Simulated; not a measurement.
# Lattice vibrations of Au along high-symmetry lines

Gold (Au, space group Fm3̄m, No. 225); a = 4.158 Å. The phonons were computed with PBE by linear response on a 4 × 4 × 4 mesh of wavevectors (a plane-wave cutoff of 420 eV and 20 × 20 × 20 k-points), at the computed lattice constants. The density of states is smoothed a little.

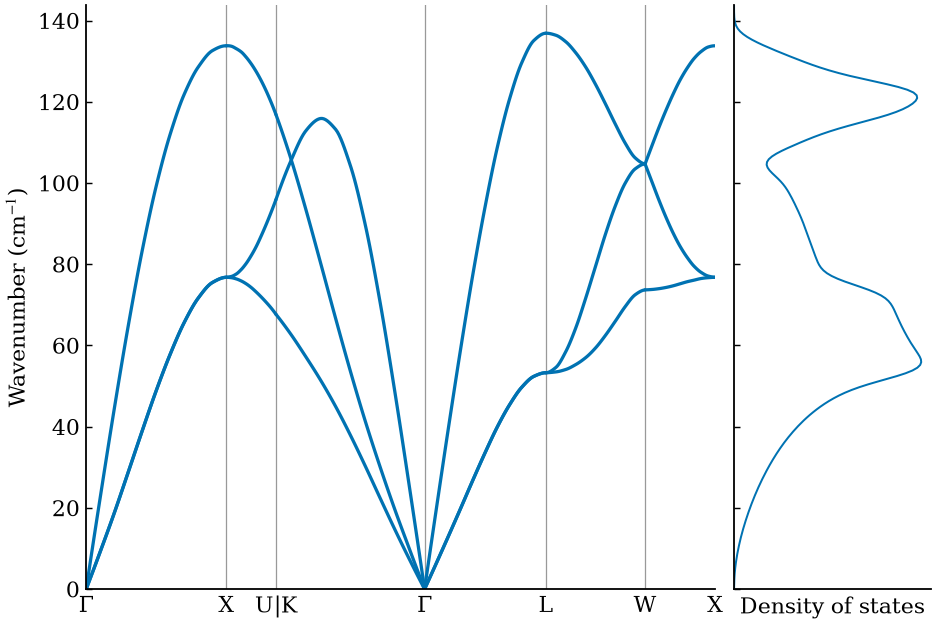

## Questions

1. Which of the acoustic branches coincide along a line from Γ?
2. How many atoms does the primitive cell hold, judging by the number of branches?
3. What do the slopes of the acoustic branches at Γ tell?
4. What is the highest frequency on the path, in cm⁻¹ and in THz?

## Answers

1. Along Γ–X, for example, the two lowest branches coincide: they are the transverse acoustic pair, which reaches 76.8 cm⁻¹ at X.
2. One: there are 3 branches, three for each atom.
3. The slopes of the acoustic branches next to Γ give speeds of sound towards X of 1.1 km/s for the two transverse waves and 2.8 km/s for the longitudinal one.
4. 137 cm⁻¹, which is 4.10 THz.

Measured cost: 3 min on 4 threads of Arm Neoverse V1, shared host (DFPT phonons, PBE, Au, 1 atom, k-mesh 20×20×20, cutoff 420 eV, q-mesh 4×4×4).
